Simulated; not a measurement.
# Zn_Al (+1) in a 72-atom cell of AlN (P6_3mc), part 2 of 2

How does the lattice of AlN (P6_3mc) respond to Zn_Al at charge +1, and which states lie at the filling edge? The model is a cell of 72 host atoms with 1 Al taken out and 1 Zn put in.

Plane-wave PAW DFT, r2SCAN; relaxation and single points of a defect supercell at fixed charge in a uniform background.

So far: The structure; Relaxing the atoms, r2SCAN.

### 2. Relaxing the atoms, r2SCAN (continued)

Level of this step: plane-wave PAW DFT, r2SCAN; relaxation of all atoms of a defect supercell at fixed charge in a uniform background; PAW set soft_1.

Relaxation path:

| step | energy less that of the first step (eV) | largest force component (eV/Å) |
| --- | --- | --- |
| 1 | 0.0000 | 2.3746 |
| 2 | -1.5086 | 1.2802 |
| 3 | -2.0800 | 0.8100 |
| 4 | -2.1295 | 0.5724 |
| 5 | -2.1068 | 0.3910 |
| 6 | -2.1573 | 0.2654 |
| 7 | -2.1643 | 0.0184 |
| 8 | -2.1643 | 0.0183 |

Relaxation step 5 was tried and not accepted.

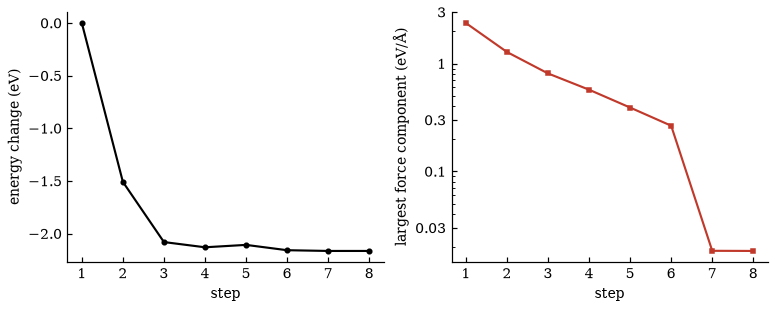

Energy and largest force along the relaxation.

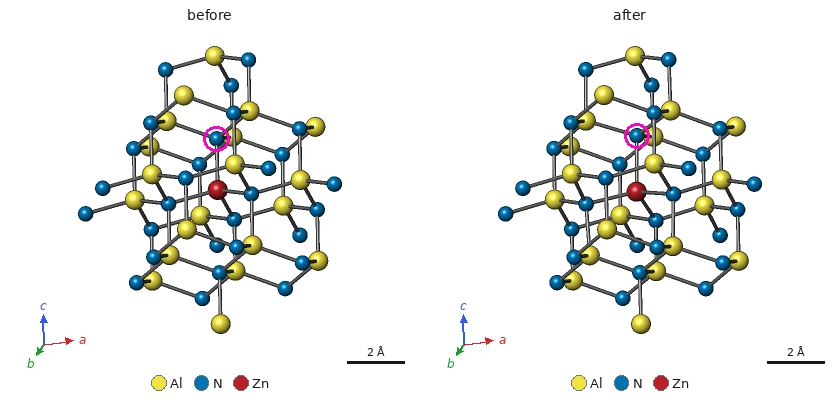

Before and after: the atoms that start within 5 Å of the centre. N40, which moves most, is ringed if it is among them.

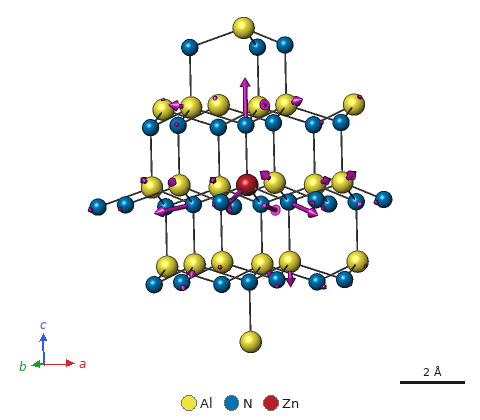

Displacements in the relaxation from the typed sites near the centre, exaggerated, the mean shift taken out; the longest in the cell stands for 0.11 Å.

The atoms that moved most (Å, from the sites as typed, ahead of the random displacement, the mean shift of all atoms taken out):

| atom | dx | dy | dz | length |
| --- | --- | --- | --- | --- |
| N40 | 0.000 | 0.002 | 0.112 | 0.112 |
| N11 | -0.078 | -0.067 | -0.020 | 0.105 |
| N43 | 0.019 | 0.100 | -0.017 | 0.103 |
| N35 | 0.080 | -0.046 | -0.034 | 0.098 |
| Zn34 | -0.066 | 0.035 | -0.052 | 0.091 |
| Al33 | 0.001 | -0.002 | -0.045 | 0.046 |
| Al45 | 0.006 | 0.044 | 0.007 | 0.045 |
| Al13 | -0.035 | -0.027 | 0.005 | 0.045 |

The largest force component ends at 0.0183 eV/Å, within the tolerance of 0.02 eV/Å. The energy fell by 2.16 eV, counted from the randomly displaced start.

Neighbours of Zn34 at the end:

| atom | distance (Å) |
| --- | --- |
| N11 | 1.939 |
| N43 | 1.942 |
| N35 | 2.042 |
| N40 | 2.064 |
| Al9 | 3.025 |
| N36 | 3.026 |
| Al41 | 3.027 |
| Al10 | 3.058 |
| Al42 | 3.060 |
| Al33 | 3.108 |
| Al13 | 3.117 |

### 3. Single point

The relaxed structure is kept and the sampling changed to a 2×2×2 shifted mesh. This run also reports how far each state near the gap is spread, and the spin density at the nuclei.

The sampling is now a 2×2×2 shifted mesh.

qp1_M2.point/input.yaml reads:

```yaml
crystal:
  checkpoint: "../qp1_M2.relax.run"
  host: checkpoint
total_charge: 1
basis:
  ecutwfc: 500
  xc_grid: 2
hamiltonian:
  xc: r2scan
  pseudopotentials: { kind: paw, paw: { folder: soft_1 } }
kpoints:
  mp_grid: { grid: [2, 2, 2], shift: [0.5, 0.5, 0.5] }
magnetization:
  spin_polarized: true
  initial_magnetization: 2
  spin_locking: { lock_magnetization: hard }
scf:
  occupations: { method: fermi_dirac, width: 0.01 }
  max_iter: 100
output:
  forces: true
  eigenvalues: true
  charged_corrections:
    epsilon: [4.49, 4.49, 4.72]
    static_epsilon: [8.15, 8.15, 9.65]
    defect_position: [0.444444, 0.555556, 0.499602]
  eigenstates: { localisation: true }
  populations: true
  efg: {}
checkpoint:
  read: "../qp1_M2.relax.run"
  write: "../qp1_M2.point.run"
  compress: false
  write_wavefunctions: false
  write_every: 100000
```

Run with:

```bash
$ dft run input.yaml --threads 4 --pin off --max-ram 7536MiB --backend cpu --events-out ev --progress --plain --runs-dir out
```

Numbers of over 12 decimals in the logs are rounded to 6 here.

The program printed:

```text
[...]
crystal.checkpoint: the structure is that of <dir>, a `relax` run, at its step 8: its result, under r2scan at a charge of 1 e; 72 atoms read, 0 with a starting moment; crystal.structure_sha256 for this input is
[...]
Crystal: 72 atoms, lattice volume = 748.907 Å³
Basis set: ecut = 500 eV, 18913 PW (Γ), exchange–correlation on 144×144×150 points (8 copies of the dense FFT grid, shifted against one another)
Bands: 221, of which v1, the nominal top of the filled ones, is band 148 counted from 1 (147 counted from 0)
Symmetry: 1 space group operations
[...]
k-points: 4 of 8 (time reversal used)
[...]
Stability of the state it starts from, as read at its close in the collinear treatment: not read, because the mixer in use, unlike msr1, does not test its closes by its own steps (another_mixer); its run was given moments
Starting moments: Σ|m| = 2 μB on 72 of 72 sites; this step starts from the density that it was given
[...]
SCF iter  13: F=-36212.852952 eV  HF=-36212.852952 eV  |F-HF|=1.99e-9  |Δ(HF+E_count)|=   2.24e-8  Δρ=1.36e-6 (↑1.24e-6 ↓1.36e-6)  dr2=2.65e-8  dr2_τ=2.84e-10  dr2_m=8.79e-10  M=2.000 μB ∫|m|=2.215 μB  ethr=2.53e-11  ⟨swp⟩=3.2  Hψ=4028  notcnv=0
SCF 1 converged in 13 iterations: F = -36212.852952 eV  dr2 = 2.65e-8
[...]
this state was not tested for a lower state beside it, because the mixer in use, unlike msr1, does not test its closes by its own steps (another_mixer; see scf.mixing.algorithm and scf.lower_state_search)
SCF converged after 13 iterations
Magnetization: 2.0000 μB (149.0000 up, 147.0000 down)
Absolute magnetization: 2.2232 μB (∫|ρ↑−ρ↓|, with the PAW one-centre terms)
[...]
Per-site moments (μB) at R_I (Å): [(-6.539429000358434e-5, 0.776830), (0.000265314, 0.768753), (0.00721517, 0.772629), [... 69 left out ...]
Free energy (F): -36212.852952 eV
[...]
Internal energy: -36212.848741 eV  (E = F + TS)
E sigma→0 (E₀):  -36212.850846 eV
Entropy (-TS):   -0.004211 eV (-0.058 meV/atom)
Fermi energy:    6.948582 (↑ 9.600348, ↓ 6.948582) eV
[...]
--- Forces (eV/Å), atoms counted from 1 ---
  atom   1  Al     0.03885146    -0.01120783    -0.01073861
  atom   2  Al     0.03450603     0.02273466     0.00219533
  [... 6 atoms left out ...]
  atom   9  Al     0.00033072     0.01056045     0.00900367
  [... 1 atom left out ...]
  atom  11  N     -0.02477304     0.11281799    -0.02793414
  [... 1 atom left out ...]
  atom  13  Al     0.03370531     0.00419589    -0.01653069
  [... 20 atoms left out ...]
  atom  34  Zn     0.05263797    -0.09479788     0.01008238
  atom  35  N      0.04722446    -0.00435070     0.07007488
  atom  36  N     -0.03690283     0.03001209     0.01374707
  atom  37  Al     0.00663492     0.01649588    -0.02799993
  [... 2 atoms left out ...]
  atom  40  N      0.01021395    -0.02677128     0.01632500
  atom  41  Al     0.00127557    -0.02163197    -0.02157973
  [... 1 atom left out ...]
  atom  43  N     -0.05482712    -0.01472185    -0.06728856
  [... 29 atoms left out ...]
  max |Σ_I F_I| component: 9.08e-3 eV/Å
--- PAW observables at the nuclei: V_zz in 10²¹ V/m², potentials from the cell's mean, atoms counted from 1 ---
  [... 16 lines on atoms farther from the defect left out ...]
  atom   9  Al V_zz =    +0.964456   η = 0.2981   by run symmetry: allowed
            electrostatic potential = -1230.921552 V   contact ρ = 10108.176843 e/Å³   contact ρ_s (e/Å³): all electrons -0.043324, valence -0.045681
  [... 2 lines on atoms farther from the defect left out ...]
  atom  11  N  V_zz =    +2.806968   η = 0.2168   by run symmetry: allowed
[...]
atom  13  Al V_zz =    +1.138093   η = 0.5493   by run symmetry: allowed
[...]
atom  34  Zn V_zz =    -8.378682   η = 0.7740   by run symmetry: allowed
[...]
atom  35  N  V_zz =    +7.362169   η = 0.0962   by run symmetry: allowed
[...]
atom  36  N  V_zz =    -0.062592   η = 0.7737   by run symmetry: allowed
[...]
atom  37  Al V_zz =    +1.063417   η = 0.5153   by run symmetry: allowed
[...]
atom  40  N  V_zz =    +7.537821   η = 0.0812   by run symmetry: allowed
[...]
atom  41  Al V_zz =    +1.022097   η = 0.2648   by run symmetry: allowed
[...]
atom  43  N  V_zz =    +3.479929   η = 0.2217   by run symmetry: allowed
[...]
F Makov-Payne    = n/a  (the rows are of the electrons' constant alone; dft place-levels tells what screens the charge)
[...]
--- Band table (eV; the first three rows and the last of 8) ---
[...]
[... further k-points left out ...]
--- Löwdin populations: 72 sites ---
  site symbol       q [e]    m [muB]
     0     Al      1.8539    -0.0018
     1     Al      1.8691    -0.0082
  [... 6 atoms left out ...]
     8     Al      1.8759    -0.0067
  [... 1 atom left out ...]
    10      N      6.0989     0.2195
  [... 1 atom left out ...]
    12     Al      1.8717    -0.0153
  [... 20 atoms left out ...]
    33     Zn     10.4308     0.0441
    34      N      5.9672     0.4810
    35      N      6.0645     0.0185
    36     Al      1.8701    -0.0155
  [... 2 atoms left out ...]
    39      N      5.9552     0.5034
    40     Al      1.8757    -0.0074
  [... 1 atom left out ...]
    42      N      6.0854     0.2484
  [... 29 atoms left out ...]
  spilling = 0.008334 (of n_electrons = 296.000000)
```

The job ended after 3.7 min (4 threads of Arm Neoverse V1, shared host; peak memory 4.7 GiB; 14 min of CPU time).

Under r2SCAN at a 2×2×2 shifted mesh the largest force component on this structure is 0.11 eV/Å, so it isn't at rest in these settings.

States next to the filling edge at the first k-point, on the run's own zero (eigenstates.tsv). The participation number counts the atoms that a state is spread over, of 72; bands count from 0.

| spin | band | energy (eV) | occupation | participation | largest share on | share |
| --- | --- | --- | --- | --- | --- | --- |
| down | 141 | 6.364 | 1.00 | 38.5 | N39 | 0.06 |
| down | 142 | 6.458 | 1.00 | 36.2 | N36 | 0.08 |
| down | 143 | 6.495 | 1.00 | 40.0 | N55 | 0.06 |
| down | 144 | 6.548 | 1.00 | 32.8 | N11 | 0.08 |
| down | 145 | 6.625 | 1.00 | 38.8 | N59 | 0.05 |
| down | 146 | 6.742 | 1.00 | 38.5 | N11 | 0.05 |
| down | 147 | 7.079 | 0.00 | 8.9 | N35 | 0.24 |
| down | 148 | 7.238 | 0.00 | 7.4 | N40 | 0.32 |
| down | 149 | 12.950 | 0.00 | 67.7 | Al61 | 0.02 |
| down | 150 | 12.989 | 0.00 | 68.1 | Al38 | 0.02 |
| down | 151 | 13.072 | 0.00 | 67.6 | Zn34 | 0.03 |
| up | 143 | 6.373 | 1.00 | 42.3 | N43 | 0.04 |
| up | 144 | 6.413 | 1.00 | 37.3 | N11 | 0.08 |
| up | 145 | 6.551 | 1.00 | 44.8 | N55 | 0.04 |
| up | 146 | 6.573 | 1.00 | 39.3 | N39 | 0.04 |
| up | 147 | 6.593 | 1.00 | 38.1 | N11 | 0.05 |
| up | 148 | 6.711 | 1.00 | 44.8 | N24 | 0.03 |
| up | 149 | 12.933 | 0.00 | 67.0 | Zn34 | 0.03 |
| up | 150 | 12.973 | 0.00 | 68.3 | Al41 | 0.02 |
| up | 151 | 13.008 | 0.00 | 65.2 | Zn34 | 0.03 |
| up | 152 | 13.214 | 0.00 | 63.5 | Al18 | 0.03 |
| up | 153 | 13.264 | 0.00 | 64.2 | Al61 | 0.03 |

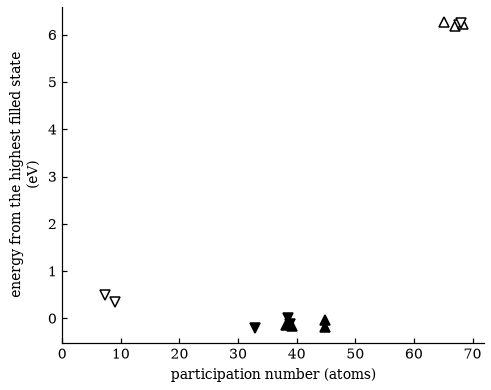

States next to the filling edge at the first k-point: energy against spread. Filled marks are occupied, open marks empty; triangles up and down are the spins.

Valence electrons by atom (Löwdin), nearest atoms first, with the excess over far atoms of the same element, which can also hold differences between inequivalent host sites (the log counts sites from 0):

| atom | distance from the centre (Å) | electrons | excess |
| --- | --- | --- | --- |
| Zn34 | 0.09 | 10.431 | - |
| N35 | 1.98 | 5.967 | -0.089 |
| N43 | 1.99 | 6.085 | 0.029 |
| N11 | 1.99 | 6.099 | 0.043 |
| N40 | 2.01 | 5.955 | -0.101 |
| N36 | 3.08 | 6.065 | 0.008 |
| Al41 | 3.09 | 1.876 | 0.021 |
| Al9 | 3.09 | 1.876 | 0.021 |

The largest moments in the atoms' spheres: N40 0.34, N35 0.32, N43 0.17, N11 0.15, Zn34 0.12, N27 0.05 μB.

Contact couplings A = (2/3) μ0 ge μB gN μN ρs / (2S h), for each element's most abundant magnetic isotope:

| atom | isotope | distance from the centre (Å) | contact spin density (e/Å³) | A (MHz) |
| --- | --- | --- | --- | --- |
| Zn34 | 67Zn | 0.09 | -2.41 | -50.1 |
| Al13 | 27Al | 3.10 | -0.123 | -10.7 |
| N40 | 14N | 2.01 | 0.440 | 10.5 |
| Al45 | 27Al | 3.10 | -0.121 | -10.5 |
| N35 | 14N | 1.98 | 0.418 | 10.0 |
| Al37 | 27Al | 3.10 | -0.114 | -9.9 |
| Al58 | 27Al | 3.12 | -0.114 | -9.8 |
| Al26 | 27Al | 3.12 | -0.112 | -9.7 |
| Al33 | 27Al | 3.10 | -0.103 | -8.9 |
| Al66 | 27Al | 3.14 | -0.0626 | -5.4 |

From the caveats of place-levels on the r2SCAN run of this state at a 2×2×2 shifted mesh, each cut to its opening words:

- charge +1 (2 μB): it parts from the run at its places by a charge that spreads by about 1.5 Å along one vector (1.4 Å or more is wide), by its potential at epsilon [4.49, 4.49, [...]
- charge +1 (2 μB): a band-filling correction moves a carrier to the host's band edge, which changes its energy by -0.144 eV
- charge +1 (2 μB): flagged: stability check not made

### 4. Outcome

| Property | Result |
| --- | --- |
| charge | +1 |
| total moment | 2.00 μB, locked in the input |
| energy gained in the first finished relaxation of this state as set up | 2.16 eV, from the randomly displaced start |
| largest displacement from the ideal sites | 0.11 Å |
| neighbours of Zn34 | N 1.94, N 1.94, N 2.04, N 2.06, Al 3.03, N 3.03, Al 3.03, Al 3.06, Al 3.06 Å |
| move of Zn34 off its site | 0.09 Å |
| states at the filling edge | filled in part |
| largest moment in an atom's sphere | 0.34 μB on N40; 1 other comes within a tenth of that |

What this shows: At charge +1 the cell relaxes by 2.16 eV from its start (a figure that depends in part on that start) in its first finished relaxation; after the last one (r2SCAN) atoms stand up to 0.11 Å from the ideal sites. place-levels (r2SCAN) holds charge +1 at 2 μB (lowest) and 0 μB (0.13 eV over the lowest), and puts (+1/0) at -0.03 eV (with band filling) above the valence top, with a gap of 4.88 eV. The energy fell by 2.164 eV from the randomly displaced start; against the sites as typed, N40 ends farthest off, by 0.11 Å, once the mean shift is taken out. Against a neutral run at the same places, place-levels reads the difference in charge as wide (1.54 Å where it is widest against the cell, wide from 1.40 Å); the carrier so read can be that of either run. Under r2SCAN at a 2×2×2 shifted mesh, some levels at the filling edge are filled in part, under a smearing of 0.01 eV. Under r2SCAN at a 2×2×2 shifted mesh, the place-levels run that reads this state adds a band-filling term of -0.14 eV, which it does where it finds carriers beyond a band edge of the host. Keep in mind: r2SCAN makes the gap too small and tends to spread out bound carriers; force components of up to 0.11 eV/Å remain in a run at the final settings.

[Logs are printed without paths, hosts, clocks, repeated set-up lines and the standing remarks that a program may print on its own settings, such as how far it seeks lower states.]

[Hosts, paths, dates, database ids (printed as entryN), source tags and the programs' standing remarks are cut or masked in the printed files.]

[A defect's name tells the site on which it was built; relaxed atoms can leave that site.]

[For some hosts the program warned that the k-mesh of the response run may be too coarse for force constants and the static dielectric constant; such warnings are not shown here.]
